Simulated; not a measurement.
System: GaNi, space group Pm-3m (No. 221).

Starting cell:
```
CELL_PARAMETERS angstrom
2.88600 0.00000 0.00000
0.00000 2.88600 0.00000
0.00000 0.00000 2.88600
ATOMIC_POSITIONS crystal
Ga 0.00000 0.00000 0.00000
Ni 0.50000 0.50000 0.50000
```

How it was computed, with an electronic-structure code: one atom of a crystal moved over a plane, all else fixed, by plane-wave density functional theory with PAW datasets, free energies less that of the undisturbed cell. Level: PBEsol, no spin polarisation.

wave cutoff 420 eV; k mesh 16×16×16; occupations Gaussian; smearing width 0.15 eV; k shift (0, 0, 0) (mesh steps); start as given; moved atom 2; direction 1 (0.7071, 0.7071, 0) (Cartesian unit vector); direction 2 (0, 0, 1) (Cartesian unit vector).

Predict the map of the energy change over displacement d2 and displacement d1. The grid: displacement d2 −0.2, −0.1, 0, 0.1, 0.2 Å; displacement d1 −0.2, −0.1, 0, 0.1, 0.2 Å.

At the origin the energy is lower than all eight neighbouring grid points, so a minimum lies at or close to the given structure. The energy change is least, 0.0000 eV/cell, at displacement d2 of 0 Å and displacement d1 of 0 Å, and largest, 0.2250 eV/cell, at displacement d2 of −0.2 Å and displacement d1 of −0.2 Å (and at equivalent points).

Energy change (eV/cell); rows displacement d1 (Å), columns displacement d2 (Å):
|  | −0.2 | −0.1 | 0 | 0.1 | 0.2 |
| --- | --- | --- | --- | --- | --- |
| −0.2 | 0.2250 | 0.1343 | 0.1041 | 0.1343 | 0.2250 |
| −0.1 | 0.1291 | 0.0511 | 0.0250 | 0.0511 | 0.1291 |
| 0 | 0.0988 | 0.0247 | 0.0000 | 0.0247 | 0.0988 |
| 0.1 | 0.1291 | 0.0511 | 0.0250 | 0.0511 | 0.1291 |
| 0.2 | 0.2250 | 0.1343 | 0.1041 | 0.1343 | 0.2250 |

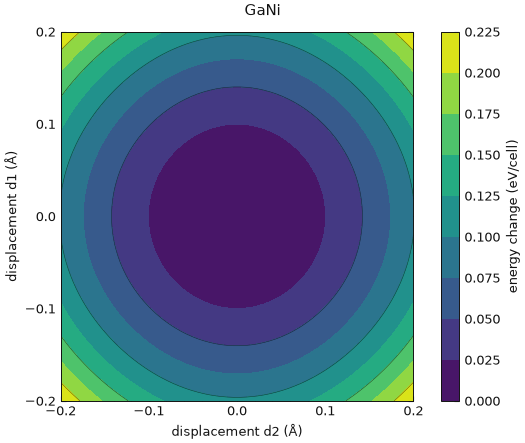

Caveats: no spin polarisation, a magnetic state may lie lower; reference crystal is not relaxed.

Timing: 9 of the runs behind this (PBEsol single point; inputs of 2 atoms) took 6.1 to 77 s of wall time each (median 30 s), on one thread of Arm Neoverse V1. Launch command: `dft run input.yaml --threads 1 --pin off --max-ram 2560MiB --backend cpu --events-out ev --progress --plain --runs-dir out`. The hosts were shared with other jobs. The program was a development build.
